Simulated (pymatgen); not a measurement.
# X-ray and neutron powder patterns of CdO₂

CdO₂, cubic, space group Pa3̄ (No. 205), a = 5.405 Å (computed by DFT). Both patterns were computed from this one structure by kinematic theory, for Cu Kα radiation (1.5418 Å) and neutrons of 1 Å (nuclear scattering alone). The axis Q = 4π sin θ/λ doesn’t depend on the wavelength, so lines of the same planes stand at the same place.

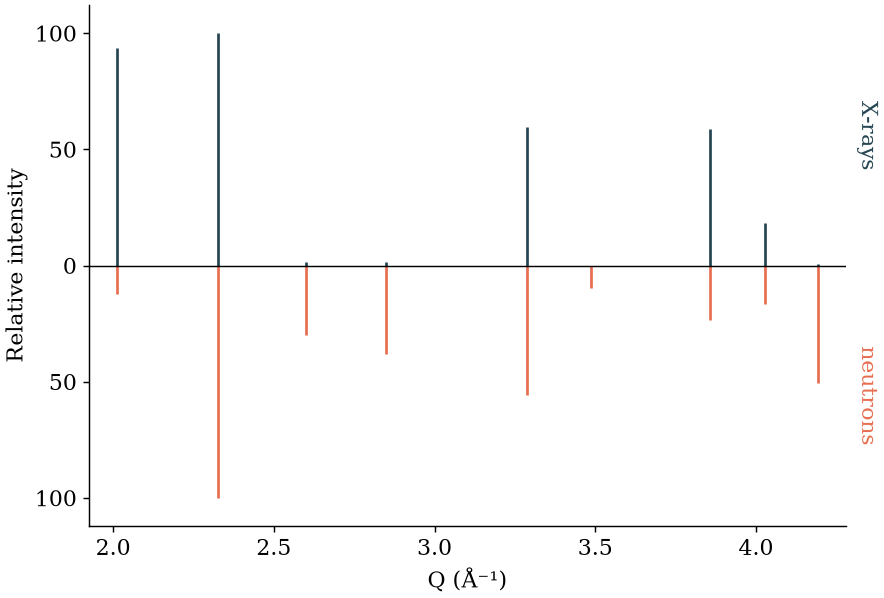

(200), at d = 2.702 Å, is the strongest line with both in the range shown. (302) goes from 1 % with X-rays to 51 % with neutrons. (111) goes from 94 % with X-rays to 12 % with neutrons. X-rays scatter from electrons, so Cd with 48 of them outweighs O with 8, and the atoms' scattering falls off towards high Q. Neutrons scatter from nuclei, without such a fall-off, and with scattering lengths that have nothing to do with the number of electrons: 4.9 fm for Cd and 5.8 fm for O. The X-ray pattern was computed with B factors of 0.2 to 0.4 Å², the neutron pattern with the atoms at rest. Both patterns are scaled to their strongest line in the range shown; lines under about 0.5 % are missing. Whether CdO₂ takes this structure at room conditions isn't tested here.

Run times and hardware (pymatgen, CdO2), all on 1 thread of Intel Xeon 6975P-C (Granite Rapids), shared host:

| run | wall time |
| --- | --- |
| X-ray powder pattern | 3.2 s |
| neutron powder pattern | 2.4 s |
